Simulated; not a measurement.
# Charge state −2 of Cu_Al in AlN (P6_3mc), part 2 of 2

How does the lattice of AlN (P6_3mc) respond to Cu_Al at charge −2, and which states lie at the filling edge? The model is a cell of 72 host atoms with 1 Al taken out and 1 Cu put in.

Plane-wave PAW DFT, r2SCAN; relaxation and single points of a defect supercell at fixed charge in a uniform background.

So far: The starting structure; Relaxation, r2SCAN.

**2. Relaxation, r2SCAN (continued)**

Level of this step: plane-wave PAW DFT, r2SCAN; relaxation of all atoms of a defect supercell at fixed charge in a uniform background; PAW set soft_1.

Step by step:

| step | energy less that of the first step (eV) | largest force component (eV/Å) |
| --- | --- | --- |
| 1 | 0.0000 | 4.1518 |
| 2 | -2.4499 | 2.3855 |
| 3 | -3.3855 | 0.2518 |
| 4 | -3.3828 | 0.2729 |
| 5 | -3.4075 | 0.0446 |
| 6 | -3.4072 | 0.0332 |
| 7 | -3.4082 | 0.0098 |

Relaxation steps 4, 6 were tried and not accepted.

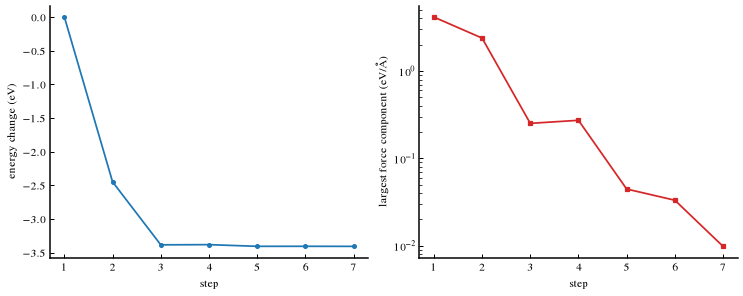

Energy and largest force along the relaxation.

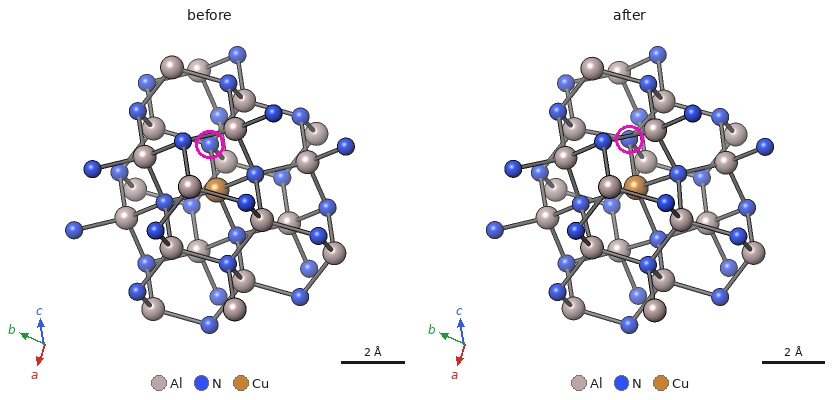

Before and after: the atoms that start within 5 Å of the centre. N40, which moves most, is ringed if it is among them.

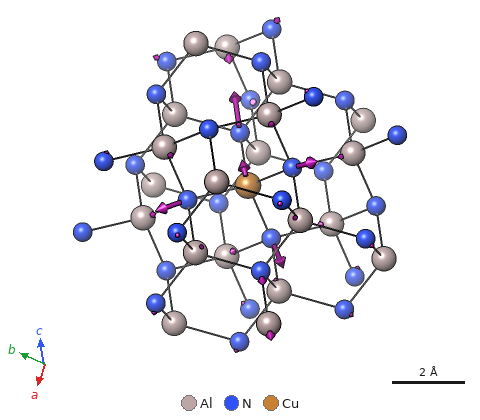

Displacements in the relaxation from the typed sites near the centre, exaggerated, the mean shift taken out; the longest in the cell stands for 0.24 Å.

The atoms that moved most (Å, from the sites as typed, ahead of the random displacement, the mean shift of all atoms taken out):

| atom | dx | dy | dz | length |
| --- | --- | --- | --- | --- |
| N40 | 0.003 | -0.002 | 0.243 | 0.243 |
| N43 | 0.002 | 0.146 | -0.066 | 0.161 |
| N11 | -0.126 | -0.074 | -0.066 | 0.160 |
| N35 | 0.115 | -0.066 | -0.063 | 0.147 |
| Cu34 | -0.018 | 0.012 | 0.097 | 0.099 |
| Al38 | 0.000 | 0.000 | -0.061 | 0.061 |
| N36 | 0.003 | -0.002 | -0.053 | 0.053 |
| N47 | -0.002 | 0.035 | 0.014 | 0.038 |

The largest force component ends at 0.0098 eV/Å, within the tolerance of 0.02 eV/Å. The energy fell by 3.41 eV, counted from the randomly displaced start.

Neighbours of Cu34 at the end:

| atom | distance (Å) |
| --- | --- |
| N40 | 2.045 |
| N43 | 2.069 |
| N11 | 2.071 |
| N35 | 2.087 |
| Al45 | 2.974 |
| Al13 | 2.976 |
| Al37 | 2.996 |
| Al42 | 3.058 |
| Al10 | 3.060 |
| Al66 | 3.078 |
| Al2 | 3.081 |
| Al58 | 3.095 |
| Al26 | 3.097 |

**3. Levels and charges at this geometry**

Defect states can disperse in a cell of this size, so the energy is taken again at a 2×2×2 shifted mesh, on the relaxed structure. This run also reports how far each state near the gap is spread.

The sampling is now a 2×2×2 shifted mesh.

The input, qm2.point/input.yaml:

```yaml
crystal:
  checkpoint: "../qm2.relax.run"
  host: checkpoint
total_charge: -2
basis:
  ecutwfc: 500
  xc_grid: 2
hamiltonian:
  xc: r2scan
  pseudopotentials: { kind: paw, paw: { folder: soft_1 } }
kpoints:
  mp_grid: { grid: [2, 2, 2], shift: [0.5, 0.5, 0.5] }
scf:
  occupations: { method: fermi_dirac, width: 0.01 }
  max_iter: 60
output:
  forces: true
  eigenvalues: true
  charged_corrections:
    epsilon: [4.49, 4.49, 4.72]
    static_epsilon: [8.15, 8.15, 9.65]
    defect_position: [0.444444, 0.555556, 0.499602]
  eigenstates: { localisation: true }
  populations: true
checkpoint:
  read: "../qm2.relax.run"
  write: "../qm2.point.run"
  compress: false
  write_wavefunctions: false
  write_every: 100000
```

Run with:

```
$ dft run input.yaml --threads 4 --pin off --max-ram 15073MiB --backend cpu --events-out ev --progress --plain --runs-dir out
```

Numbers of over 12 decimals in the logs are rounded to 6 here.

Output:

```text
[...]
crystal.checkpoint: the structure is that of <dir>, a `relax` run, at its step 7: its result, under r2scan at a charge of -2 e; 72 atoms read, 0 with a starting moment; crystal.structure_sha256 for this input is
[...]
Crystal: 72 atoms, lattice volume = 748.907 Å³
Basis set: ecut = 500 eV, 18913 PW (Γ), exchange–correlation on 144×144×150 points (8 copies of the dense FFT grid, shifted against one another)
Bands: 225, of which v1, the nominal top of the filled ones, is band 153 counted from 1 (152 counted from 0)
Symmetry: 1 space group operations
[...]
k-points: 4 of 8 (time reversal used)
[...]
Stability of the state it starts from, as read at its close in the unpolarized treatment: not read negative (Ritz values of 1 − χ₀K, real part plus size of imaginary part, from 1.0 to 1.5, by its mixing steps under no symmetry)
[...]
SCF iter   7: F=-39492.589192 eV  HF=-39492.589192 eV  |F-HF|=1.69e-8  |Δ(HF+E_count)|=   4.08e-8  Δρ=3.00e-6  dr2=4.74e-8  dr2_τ=3.87e-9  ethr=3.27e-11  ⟨swp⟩=7.0  Hψ=3267  notcnv=0
SCF 1 converged in 7 iterations: F = -39492.589192 eV  dr2 = 4.74e-8
[...]
SCF converged after 7 iterations
Free energy (F): -39492.589192 eV
[...]
Internal energy: -39492.589192 eV  (E = F + TS)
E sigma→0 (E₀):  -39492.589192 eV
Fermi energy:    11.018646 eV
[...]
--- Forces (eV/Å), atoms counted from 1 ---
  atom   1  Al     0.02509445    -0.01718030    -0.02473119
  atom   2  Al    -0.02837112     0.00721614    -0.01949644
  [... 6 atoms left out ...]
  atom   9  Al     0.01913545    -0.01339516    -0.01158615
  [... 1 atom left out ...]
  atom  11  N     -0.02771341    -0.00034701    -0.02319468
  [... 1 atom left out ...]
  atom  13  Al     0.03240791    -0.00407044    -0.01822846
  [... 19 atoms left out ...]
  atom  33  Al     0.02882108    -0.01501803    -0.01826215
  atom  34  Cu     0.03696586    -0.02629599     0.01711175
  atom  35  N      0.06757545    -0.03845226     0.02337877
  [... 1 atom left out ...]
  atom  37  Al     0.02743832    -0.01363470    -0.02007037
  [... 2 atoms left out ...]
  atom  40  N     -0.04916769     0.03347356     0.07308068
  atom  41  Al     0.02146495    -0.00877328    -0.01064216
  [... 1 atom left out ...]
  atom  43  N     -0.01387396     0.02721782    -0.01982087
  [... 29 atoms left out ...]
  max |Σ_I F_I| component: 1.87e-2 eV/Å
[...]
F Makov-Payne    = n/a  (the rows are of the electrons' constant alone; dft place-levels tells what screens the charge)
[...]
--- Band table (eV) ---
[...]
[... further k-points left out ...]
--- Löwdin populations: 72 sites ---
  site symbol       q [e]
     0     Al      1.8830
     1     Al      1.9033
  [... 6 atoms left out ...]
     8     Al      1.8967
  [... 1 atom left out ...]
    10      N      6.1362
  [... 1 atom left out ...]
    12     Al      1.8972
  [... 19 atoms left out ...]
    32     Al      1.8969
    33     Cu     18.1591
    34      N      6.1361
  [... 1 atom left out ...]
    36     Al      1.8955
  [... 2 atoms left out ...]
    39      N      6.1291
    40     Al      1.8966
  [... 1 atom left out ...]
    42      N      6.1362
  [... 29 atoms left out ...]
  spilling = 0.008549 (of n_electrons = 306.000000)
```

Run time: 51 s. Hardware: 4 threads of Intel Xeon Platinum 8375C at 2.90GHz (Ice Lake), shared host; peak memory 4.2 GiB.

Reading the cycles: dr2 is the Hartree energy of the density residual (eV), the measure of convergence; HF is the Harris–Foulkes estimate of the energy, which meets the free energy F at convergence.

Under r2SCAN at a 2×2×2 shifted mesh the largest force component on this structure is 0.07 eV/Å.

States next to the filling edge at the first k-point, on the run's own zero (eigenstates.tsv). The participation number counts the atoms that a state is spread over, of 72; bands count from 0.

| spin | band | energy (eV) | occupation | participation | largest share on | share |
| --- | --- | --- | --- | --- | --- | --- |
| both | 147 | 6.829 | 2.00 | 16.9 | Cu34 | 0.13 |
| both | 148 | 8.887 | 2.00 | 1.3 | Cu34 | 0.88 |
| both | 149 | 8.903 | 2.00 | 1.3 | Cu34 | 0.87 |
| both | 150 | 9.405 | 2.00 | 1.8 | Cu34 | 0.74 |
| both | 151 | 9.472 | 2.00 | 2.0 | Cu34 | 0.70 |
| both | 152 | 9.520 | 2.00 | 1.9 | Cu34 | 0.72 |
| both | 153 | 12.901 | 0.00 | 63.3 | Al22 | 0.03 |
| both | 154 | 12.953 | 0.00 | 63.0 | Al70 | 0.03 |
| both | 155 | 13.064 | 0.00 | 67.6 | N63 | 0.02 |
| both | 156 | 13.163 | 0.00 | 61.5 | Al22 | 0.03 |
| both | 157 | 13.249 | 0.00 | 60.0 | Al29 | 0.03 |

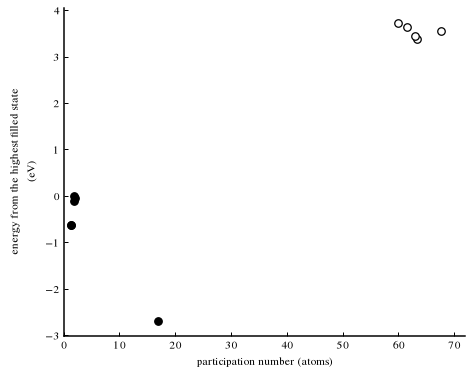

States next to the filling edge at the first k-point: energy against spread. Filled marks are occupied, open marks empty.

Under r2SCAN at the first k-point of a 2×2×2 shifted mesh, the highest filled state is spread over 2 of 72 atoms, and the lowest empty one, 3.38 eV above it, is spread over 63 of 72 atoms.

Valence electrons by atom (Löwdin), nearest atoms first, with the excess over far atoms of the same element, which can also hold differences between inequivalent host sites (the log counts sites from 0):

| atom | distance from the centre (Å) | electrons | excess |
| --- | --- | --- | --- |
| Cu34 | 0.10 | 18.159 | - |
| N35 | 2.03 | 6.136 | 0.054 |
| N11 | 2.05 | 6.136 | 0.054 |
| N43 | 2.05 | 6.136 | 0.054 |
| N40 | 2.14 | 6.129 | 0.047 |
| Al33 | 3.05 | 1.897 | 0.017 |
| Al9 | 3.05 | 1.897 | 0.016 |
| Al13 | 3.05 | 1.897 | 0.017 |

From the caveats of place-levels on the r2SCAN run of this state at a 2×2×2 shifted mesh, each cut to its opening words:

- charge −2: it parts from the run that its charge is read beside by 2 carriers, of which the mean alone is read, by its potential at epsilon [4.49, 4.49, 4.72], taken for [...]

**4. Results**

| Quantity | Value |
| --- | --- |
| charge | −2 |
| total moment | none, the run has no spin polarisation |
| energy gained in the first finished relaxation of this state as set up | 3.41 eV, from the randomly displaced start |
| largest displacement from the ideal sites | 0.24 Å |
| neighbours of Cu34 | N 2.05, N 2.07, N 2.07, N 2.09, Al 2.97, Al 2.98, Al 3.00 Å |
| correction by place-levels, image charge and alignment (r2SCAN) | 0.86 eV |
| move of Cu34 off its site | 0.10 Å |
| highest filled state at the first k-point | spread over 2 of 72 atoms |
| lowest empty state at the first k-point | 3.38 eV above it, spread over 63 of 72 atoms |

At charge −2 the cell relaxes by 3.41 eV from its start (a figure that depends in part on that start) in its first finished relaxation; after the last one (r2SCAN) atoms stand up to 0.24 Å from the ideal sites; at the first k-point the highest filled state is spread over 2 of 72 atoms and the lowest empty one lies 3.38 eV above it. place-levels (r2SCAN) holds charge −2 at 0 μB, and puts (−1/−2) at 2.95 eV above the valence top, with a gap of 4.88 eV. The energy fell by 3.408 eV from the randomly displaced start; against the sites as typed, N40 ends farthest off, by 0.24 Å, once the mean shift is taken out. Against a neutral run at the same places, place-levels reads the difference in charge as narrow (1.22 Å where it is widest against the cell, wide from 1.40 Å); the carrier so read can be that of either run. Limits: r2SCAN makes the gap too small and tends to spread out bound carriers.

[Logs are printed without paths, hosts, clocks, repeated set-up lines and the standing remarks that a program may print on its own settings, such as how far it seeks lower states.]

[Hosts, paths, dates, database ids (printed as entryN), source tags and the programs' standing remarks are cut or masked in the printed files.]

[A defect's name tells the site on which it was built; relaxed atoms can leave that site.]

[For some hosts the program warned that the k-mesh of the response run may be too coarse for force constants and the static dielectric constant; such warnings are not shown here.]
